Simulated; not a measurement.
# AlNi₂: geometry relaxation (part 1 of 2)

The run: geometry relaxation of AlNi₂ (P-3m1, 6 atoms in the cell). Method and program: DFT PBEsol, scalar-relativistic, plane waves, PAW, no spin polarisation.

The structure derives from a Materials Project entry. It belongs to a series of runs on one base structure; here: cell and atoms relaxed tightly for response. Figures and captions count atoms from 1; the log counts them from 0 in places.

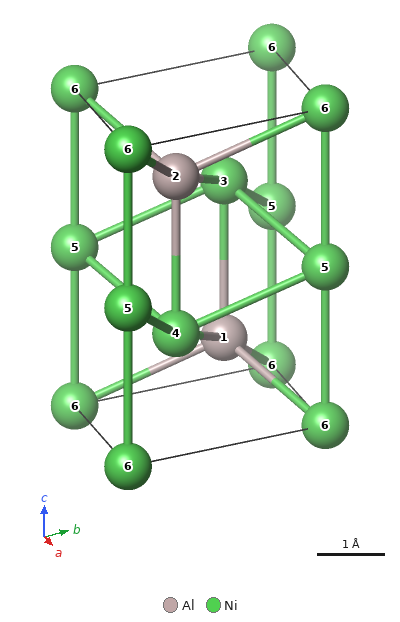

Figure 1. The input geometry (ball-and-stick view of the cell of the calculation, seen slightly off an axis; atoms are numbered from 1 in the order of the input). Near neighbours in the crystal (not all of them lie inside the picture): Al has 8 Ni at 2.37 to 2.48 Å; Ni has 5 Al at 2.37 to 2.48 Å and 3 Ni at 2.47 Å; Ni has 8 Ni at 2.45 to 2.47 Å; Ni has 6 Al at 2.48 Å and 2 Ni at 2.45 Å.

Input file
```yaml
crystal:
  lattice:
    - [3.9748989534, 0.0, 0.0]
    - [-1.9874494767, 3.4423634711, 0.0]
    - [0.0, 0.0, 4.9060444292]
  atoms:
    - { symbol: Al, position: [0.3333333333, 0.6666666667, 0.1925788632] }
    - { symbol: Al, position: [0.6666666667, 0.3333333333, 0.8074211368] }
    - { symbol: Ni, position: [0.3333333333, 0.6666666667, 0.6875372671] }
    - { symbol: Ni, position: [0.6666666667, 0.3333333333, 0.3124627329] }
    - { symbol: Ni, position: [0.0, 0.0, 0.5] }
    - { symbol: Ni, position: [0.0, 0.0, 0.0] }
basis:
  ecutwfc: 420
kpoints:
  mp_grid: { grid: [12, 12, 8] }
hamiltonian:
  xc: pbesol
scf:
  occupations: { method: fermi_dirac, width: 0.15 }
output:
  forces: true
  stress: true
  eigenvalues: true
relax:
  adjacent_minimum: "off"
  f_tol: 0.001
  max_steps: 60
  cell: { stress_tol: 0.01 }
```

Hardware: 2 threads of Intel Xeon (Granite Rapids), 32 GiB of memory available, shared host.

Launch command:
```bash
dft run input.yaml --threads 2 --pin off --max-ram 6144MiB --backend cpu --events-out ev --progress --plain --runs-dir out
```

The program's output
```
band count auto-derived: 48 (N_el = 78.0; filled up to band 39; 47 by the electrons, moments and atoms)
Engine: dft, x86_64-unknown-linux-gnu
Pseudopotentials: kind: paw
Pseudopotential: Al, paw, valence charge 3, recommended cutoff 420 eV (normal), Al.paw
Pseudopotential: Ni, paw, valence charge 18, recommended cutoff 420 eV (normal), Ni.paw
Functional definition: PBEsol
  exchange = pbesol_x
  correlation = pbesol_c
Crystal: 6 atoms, lattice volume = 67.130 Å³
Basis set: ecut = 420 eV, 1337 PW (Γ), exchange–correlation on 54×54×72 points (8 copies of the dense FFT grid, shifted against one another)
Bands: 48, of which v1, the nominal top of the filled ones, is band 39 counted from 1 (38 counted from 0)
Symmetry: 12 space group operations
Space group: P-3m1 (ITA 164), of the structure as read, at distance tolerance 4.1e-5 Å
k-points: 131 of 1152
Non-local potential: Al, projectors of the file, l = 0: 2, l = 1: 2, l = 2: 1
Non-local potential: Ni, projectors of the file, l = 0: 3, l = 1: 2, l = 2: 3, l = 3: 1
PAW form: soft (Blöchl's): semilocal exchange-correlation on the pseudo side does not see the compensation charge
PAW frozen core: Al, regenerated for the run's functional, and the local potential with it (the file was generated under x = pbe(κ = 0.804, μ = 0.2195149727645171), c = pbe(β = 0.06672455060314922))
PAW frozen core: Ni, regenerated for the run's functional, and the local potential with it (the file was generated under x = pbe(κ = 0.804, μ = 0.2195149727645171), c = pbe(β = 0.06672455060314922))
PAW one-centre angular grid: Al, 110 points (default); XC on 64 Gauss nodes
PAW one-centre angular grid: Ni, 590 points (default); XC on 64 Gauss nodes
Initial density: superposition of atomic densities (neutral atoms: chi_scale 0, normalization atom), corrected by the library's trained network
Initial wavefunctions: pseudopotential atomic-orbital guess
Functional: x = pbesol(κ = 0.804, μ = 0.12345679012345678), c = pbesol(β = 0.046)
SCF iter   1: F=—  HF=-24272.198868 eV  |F-HF|=—  |Δ(HF+E_count)|=         —  Δρ=2.61e-2  dr2=2.85e-1  ethr=1.77e-3  ⟨swp⟩=6.2  Hψ=23943  notcnv=0  defer=24
preconditioner: auto → Kerker (q_TF=auto, 2.797 Å⁻¹)  [metal: Δε(μ)=0.015 eV  Ē_g=7.410 eV  σ=0.150 eV  W_gap=0.03  n_scr=22 (ndim 8)  ℏωp=30.7 eV  f_vac=0.000  D(μ)=3.76/eV (n_scr^D=40)]
SCF iter   2: F=—  HF=-24272.162694 eV  |F-HF|=—  |Δ(HF+E_count)|=   3.62e-2  Δρ=6.91e-3  dr2=2.57e-2  ethr=3.66e-4  ⟨swp⟩=2.2  Hψ=9057  notcnv=0  defer=123
SCF iter   3: F=—  HF=-24272.159502 eV  |F-HF|=—  |Δ(HF+E_count)|=   3.19e-3  Δρ=1.90e-3  dr2=2.55e-3  ethr=3.29e-5  ⟨swp⟩=1.2  Hψ=6196  notcnv=0  defer=123
SCF iter   4: F=—  HF=-24272.159072 eV  |F-HF|=—  |Δ(HF+E_count)|=   4.30e-4  Δρ=3.56e-4  dr2=4.68e-5  ethr=3.27e-6  ⟨swp⟩=2.1  Hψ=9863  notcnv=0  defer=123
SCF iter   5: F=—  HF=-24272.159083 eV  |F-HF|=—  |Δ(HF+E_count)|=   1.14e-5  Δρ=1.38e-4  dr2=9.21e-6  ethr=6.00e-8  ⟨swp⟩=2.0  Hψ=9579  notcnv=0  defer=123
SCF iter   6: F=—  HF=-24272.159081 eV  |F-HF|=—  |Δ(HF+E_count)|=   1.83e-6  Δρ=5.29e-5  dr2=1.96e-6  ethr=1.18e-8  ⟨swp⟩=2.1  Hψ=8317  notcnv=0  defer=123
SCF iter   7: F=-24272.159081 eV  HF=-24272.159081 eV  |F-HF|=5.23e-8  |Δ(HF+E_count)|=   2.09e-7  Δρ=9.58e-6  dr2=5.84e-8  ethr=1.28e-10  ⟨swp⟩=7.5  Hψ=27310  notcnv=0
SCF 1 converged in 7 iterations: F = -24272.159081 eV  dr2 = 5.84e-8
  greatest PAW one-centre occupation: 1.001 electrons in one spin orbital (limit 2), on the Ni atom at site 3 (counted from 0), in its partial waves of l = 1
relax step   1: F+E_penalty+E_count = -24272.15908102 eV  Δ(F+E_penalty+E_count) = +0.000e0 eV  max|allowed force component| = 3.479e-2 eV/Å  Δτ_max = 0.0000 Å  P = +0.419 GPa  Ω = 67.130 Å³  (7 SCF iters, dr2 threshold 1.00e-7 eV, accepted)
Crystal: 6 atoms, lattice volume = 67.207 Å³
Initial density: handed on by an earlier stage of this run
Initial wavefunctions: those handed on with the density
iter 1 solved again at ethr=7.39e-8 eV; its pass at ethr=3.10e-3 eV (dr2=5.76e-5 eV) is discarded
SCF iter   1: F=—  HF=-24272.159408 eV  |F-HF|=—  |Δ(HF+E_count)|=         —  Δρ=3.05e-4  dr2=5.66e-5  ethr=7.39e-8  ⟨swp⟩=2.0  Hψ=25636  notcnv=0
preconditioner: auto → Kerker (q_TF=auto, 2.797 Å⁻¹)  [metal: Δε(μ)=0.010 eV  Ē_g=7.456 eV  σ=0.150 eV  W_gap=0.02  n_scr=22 (ndim 8)  ℏωp=30.7 eV  f_vac=0.000  D(μ)=3.62/eV (n_scr^D=22)]
SCF iter   2: F=—  HF=-24272.159386 eV  |F-HF|=—  |Δ(HF+E_count)|=   2.21e-5  Δρ=1.23e-4  dr2=1.53e-5  ethr=7.26e-8  ⟨swp⟩=1.0  Hψ=6288  notcnv=0
SCF iter   3: F=—  HF=-24272.159383 eV  |F-HF|=—  |Δ(HF+E_count)|=   3.38e-6  Δρ=4.11e-5  dr2=2.06e-6  ethr=1.97e-8  ⟨swp⟩=1.1  Hψ=6354  notcnv=0
iter 4 did not close the SCF: its close was put off for the readings that it lacked (scf_convergence_deferred on its scf_iter line)
SCF iter   4: F=-24272.159382 eV  HF=-24272.159382 eV  |F-HF|=2.48e-7  |Δ(HF+E_count)|=   4.26e-7  Δρ=2.03e-5  dr2=2.85e-7  ethr=2.64e-9  ⟨swp⟩=2.0  Hψ=8533  notcnv=0
iter 5 did not close the SCF: its close was put off for the readings that it lacked (scf_convergence_deferred on its scf_iter line)
SCF iter   5: F=-24272.159382 eV  HF=-24272.159382 eV  |F-HF|=3.24e-8  |Δ(HF+E_count)|=   4.95e-8  Δρ=7.10e-6  dr2=3.03e-8  ethr=3.65e-10  ⟨swp⟩=2.4  Hψ=9074  notcnv=0
SCF iter   6: F=-24272.159382 eV  HF=-24272.159382 eV  |F-HF|=7.89e-10  |Δ(HF+E_count)|=   1.76e-9  Δρ=1.51e-6  dr2=1.14e-9  ethr=3.89e-11  ⟨swp⟩=1.6  Hψ=18268  notcnv=0
SCF 2 converged in 6 iterations: F = -24272.159382 eV  dr2 = 1.14e-9
relax step   2: F+E_penalty+E_count = -24272.15938215 eV  Δ(F+E_penalty+E_count) = -3.011e-4 eV  max|allowed force component| = 2.810e-2 eV/Å  Δτ_max = 0.0015 Å  P = +0.196 GPa  Ω = 67.207 Å³  energy of the carried Pulay correction = -2.757e-5 eV  (6 SCF iters, dr2 threshold 6.00e-7 eV, accepted)
Crystal: 6 atoms, lattice volume = 67.299 Å³
iter 1 solved again at ethr=3.04e-7 eV; its pass at ethr=3.10e-3 eV (dr2=2.37e-4 eV) is discarded
SCF iter   1: F=—  HF=-24272.159682 eV  |F-HF|=—  |Δ(HF+E_count)|=         —  Δρ=6.20e-4  dr2=2.26e-4  ethr=3.04e-7  ⟨swp⟩=2.0  Hψ=26710  notcnv=0
preconditioner: auto → Kerker (q_TF=auto, 2.796 Å⁻¹)  [metal: Δε(μ)=0.010 eV  Ē_g=7.445 eV  σ=0.150 eV  W_gap=0.02  n_scr=22 (ndim 8)  ℏωp=30.7 eV  f_vac=0.000  D(μ)=3.64/eV (n_scr^D=22)]
SCF iter   2: F=—  HF=-24272.159663 eV  |F-HF|=—  |Δ(HF+E_count)|=   1.86e-5  Δρ=2.57e-4  dr2=6.25e-5  ethr=2.90e-7  ⟨swp⟩=1.0  Hψ=6288  notcnv=0
SCF iter   3: F=—  HF=-24272.159620 eV  |F-HF|=—  |Δ(HF+E_count)|=   4.32e-5  Δρ=8.08e-5  dr2=7.62e-6  ethr=8.02e-8  ⟨swp⟩=2.1  Hψ=8997  notcnv=0
SCF iter   4: F=—  HF=-24272.159619 eV  |F-HF|=—  |Δ(HF+E_count)|=   1.58e-6  Δρ=4.11e-5  dr2=1.17e-6  ethr=9.77e-9  ⟨swp⟩=2.0  Hψ=8427  notcnv=0
iter 5 did not close the SCF: its close was put off for the readings that it lacked (scf_convergence_deferred on its scf_iter line)
SCF iter   5: F=-24272.159618 eV  HF=-24272.159618 eV  |F-HF|=1.50e-7  |Δ(HF+E_count)|=   1.58e-7  Δρ=1.50e-5  dr2=1.33e-7  ethr=1.50e-9  ⟨swp⟩=2.2  Hψ=9505  notcnv=0
SCF iter   6: F=-24272.159618 eV  HF=-24272.159618 eV  |F-HF|=5.06e-9  |Δ(HF+E_count)|=   9.63e-9  Δρ=3.02e-6  dr2=5.16e-9  ethr=1.71e-10  ⟨swp⟩=2.4  Hψ=21955  notcnv=0
SCF 3 converged in 6 iterations: F = -24272.159618 eV  dr2 = 5.16e-9
relax step   3: F+E_penalty+E_count = -24272.15961833 eV  Δ(F+E_penalty+E_count) = -2.362e-4 eV  max|allowed force component| = 1.321e-2 eV/Å  Δτ_max = 0.0039 Å  P = -0.075 GPa  Ω = 67.299 Å³  energy of the carried Pulay correction = -6.063e-5 eV  (6 SCF iters, dr2 threshold 2.14e-7 eV, accepted)
Crystal: 6 atoms, lattice volume = 67.271 Å³
iter 1 solved again at ethr=3.64e-7 eV; its pass at ethr=3.10e-3 eV (dr2=2.84e-4 eV) is discarded
SCF iter   1: F=—  HF=-24272.159763 eV  |F-HF|=—  |Δ(HF+E_count)|=         —  Δρ=5.86e-4  dr2=2.61e-4  ethr=3.64e-7  ⟨swp⟩=2.1  Hψ=23903  notcnv=0
preconditioner: auto → Kerker (q_TF=auto, 2.796 Å⁻¹)  [metal: Δε(μ)=0.009 eV  Ē_g=7.447 eV  σ=0.150 eV  W_gap=0.02  n_scr=22 (ndim 8)  ℏωp=30.7 eV  f_vac=0.000  D(μ)=3.65/eV (n_scr^D=22)]
SCF iter   2: F=—  HF=-24272.159732 eV  |F-HF|=—  |Δ(HF+E_count)|=   3.09e-5  Δρ=2.71e-4  dr2=9.88e-5  ethr=3.35e-7  ⟨swp⟩=1.0  Hψ=6288  notcnv=0
SCF iter   3: F=—  HF=-24272.159689 eV  |F-HF|=—  |Δ(HF+E_count)|=   4.27e-5  Δρ=7.72e-5  dr2=9.39e-6  ethr=1.27e-7  ⟨swp⟩=2.5  Hψ=9174  notcnv=0
SCF iter   4: F=—  HF=-24272.159679 eV  |F-HF|=—  |Δ(HF+E_count)|=   9.61e-6  Δρ=4.63e-5  dr2=1.59e-6  ethr=1.20e-8  ⟨swp⟩=2.0  Hψ=8878  notcnv=0
SCF iter   5: F=—  HF=-24272.159679 eV  |F-HF|=—  |Δ(HF+E_count)|=   1.72e-7  Δρ=5.80e-6  dr2=2.41e-8  ethr=2.03e-9  ⟨swp⟩=1.3  Hψ=6415  notcnv=0
SCF iter   6: F=-24272.159679 eV  HF=-24272.159679 eV  |F-HF|=6.16e-9  |Δ(HF+E_count)|=  8.00e-10  Δρ=3.45e-6  dr2=6.39e-9  ethr=2.81e-11  ⟨swp⟩=4.0  Hψ=22361  notcnv=0
SCF 4 converged in 6 iterations: F = -24272.159679 eV  dr2 = 6.39e-9
relax step   4: F+E_penalty+E_count = -24272.15967918 eV  Δ(F+E_penalty+E_count) = -6.085e-5 eV  max|allowed force component| = 1.415e-2 eV/Å  Δτ_max = 0.0047 Å  P = -0.002 GPa  Ω = 67.271 Å³  energy of the carried Pulay correction = -5.085e-5 eV  (6 SCF iters, dr2 threshold 2.19e-8 eV, accepted)
Crystal: 6 atoms, lattice volume = 67.273 Å³
iter 1 solved again at ethr=1.01e-7 eV; its pass at ethr=3.10e-3 eV (dr2=7.89e-5 eV) is discarded
SCF iter   1: F=—  HF=-24272.159744 eV  |F-HF|=—  |Δ(HF+E_count)|=         —  Δρ=2.07e-4  dr2=7.83e-5  ethr=1.01e-7  ⟨swp⟩=1.4  Hψ=20293  notcnv=0
preconditioner: auto → Kerker (q_TF=auto, 2.796 Å⁻¹)  [metal: Δε(μ)=0.007 eV  Ē_g=7.446 eV  σ=0.150 eV  W_gap=0.01  n_scr=22 (ndim 8)  ℏωp=30.7 eV  f_vac=0.000  D(μ)=3.65/eV (n_scr^D=22)]
SCF iter   2: F=—  HF=-24272.159721 eV  |F-HF|=—  |Δ(HF+E_count)|=   2.31e-5  Δρ=1.26e-4  dr2=3.61e-5  ethr=1.00e-7  ⟨swp⟩=1.0  Hψ=6288  notcnv=0
SCF iter   3: F=—  HF=-24272.159716 eV  |F-HF|=—  |Δ(HF+E_count)|=   4.69e-6  Δρ=2.90e-5  dr2=9.72e-7  ethr=4.63e-8  ⟨swp⟩=2.2  Hψ=8001  notcnv=0
SCF iter   4: F=—  HF=-24272.159705 eV  |F-HF|=—  |Δ(HF+E_count)|=   1.14e-5  Δρ=1.31e-5  dr2=7.17e-8  ethr=1.25e-9  ⟨swp⟩=1.9  Hψ=8600  notcnv=0
iter 5 did not close the SCF: its close was put off for the readings that it lacked (scf_convergence_deferred on its scf_iter line)
SCF iter   5: F=-24272.159705 eV  HF=-24272.159705 eV  |F-HF|=7.10e-9  |Δ(HF+E_count)|=   1.82e-8  Δρ=3.72e-6  dr2=8.28e-9  ethr=9.19e-11  ⟨swp⟩=2.2  Hψ=10659  notcnv=0
SCF iter   6: F=-24272.159705 eV  HF=-24272.159705 eV  |F-HF|=1.71e-9  |Δ(HF+E_count)|=   1.32e-9  Δρ=1.70e-6  dr2=1.75e-9  ethr=1.06e-11  ⟨swp⟩=2.9  Hψ=23462  notcnv=0
SCF 5 converged in 6 iterations: F = -24272.159705 eV  dr2 = 1.75e-9
relax step   5: F+E_penalty+E_count = -24272.15970501 eV  Δ(F+E_penalty+E_count) = -2.583e-5 eV  max|allowed force component| = 1.674e-3 eV/Å  Δτ_max = 0.0013 Å  P = -0.012 GPa  Ω = 67.273 Å³  energy of the carried Pulay correction = -5.126e-5 eV  (6 SCF iters, dr2 threshold 1.25e-8 eV, accepted)
Crystal: 6 atoms, lattice volume = 67.268 Å³
iter 1 solved again at ethr=1.67e-9 eV; its pass at ethr=3.10e-3 eV (dr2=1.30e-6 eV) is discarded
SCF iter   1: F=—  HF=-24272.159728 eV  |F-HF|=—  |Δ(HF+E_count)|=         —  Δρ=3.63e-5  dr2=1.31e-6  ethr=1.67e-9  ⟨swp⟩=2.0  Hψ=25623  notcnv=0
preconditioner: auto → Kerker (q_TF=auto, 2.796 Å⁻¹)  [metal: Δε(μ)=0.008 eV  Ē_g=7.447 eV  σ=0.150 eV  W_gap=0.01  n_scr=22 (ndim 8)  ℏωp=30.7 eV  f_vac=0.000  D(μ)=3.65/eV (n_scr^D=22)]
SCF iter   2: F=—  HF=-24272.159707 eV  |F-HF|=—  |Δ(HF+E_count)|=   2.03e-5  Δρ=1.64e-5  dr2=4.05e-7  ethr=1.67e-9  ⟨swp⟩=1.1  Hψ=6297  notcnv=0
SCF iter   3: F=—  HF=-24272.159707 eV  |F-HF|=—  |Δ(HF+E_count)|=   5.43e-8  Δρ=6.28e-6  dr2=5.14e-8  ethr=5.19e-10  ⟨swp⟩=1.0  Hψ=6288  notcnv=0
SCF iter   4: F=—  HF=-24272.159707 eV  |F-HF|=—  |Δ(HF+E_count)|=   6.07e-9  Δρ=2.05e-6  dr2=3.05e-9  ethr=6.58e-11  ⟨swp⟩=1.0  Hψ=6289  notcnv=0
iter 5 did not close the SCF: its close was put off for the readings that it lacked (scf_convergence_deferred on its scf_iter line)
SCF iter   5: F=-24272.159707 eV  HF=-24272.159707 eV  |F-HF|=1.89e-10  |Δ(HF+E_count)|=  6.48e-10  Δρ=7.99e-7  dr2=2.29e-10  ethr=3.92e-12  ⟨swp⟩=2.0  Hψ=9161  notcnv=0
SCF iter   6: F=-24272.159707 eV  HF=-24272.159707 eV  |F-HF|=3.27e-11  |Δ(HF+E_count)|=  7.28e-12  Δρ=2.92e-7  dr2=3.59e-11  ethr=1.00e-12  ⟨swp⟩=2.6  Hψ=20026  notcnv=0
SCF 6 converged in 6 iterations: F = -24272.159707 eV  dr2 = 3.59e-11
relax step   6: F+E_penalty+E_count = -24272.15970739 eV  Δ(F+E_penalty+E_count) = -2.377e-6 eV  max|allowed force component| = 6.169e-5 eV/Å  Δτ_max = 0.0002 Å  P = +0.002 GPa  Ω = 67.268 Å³  energy of the carried Pulay correction = -4.954e-5 eV  (6 SCF iters, dr2 threshold 1.77e-9 eV, accepted)
Initial wavefunctions: pseudopotential atomic-orbital guess (no wavefunctions were taken with the density)
iter 1 solved again at ethr=1.15e-7 eV; its pass at ethr=3.10e-3 eV (dr2=8.96e-5 eV) is discarded
```
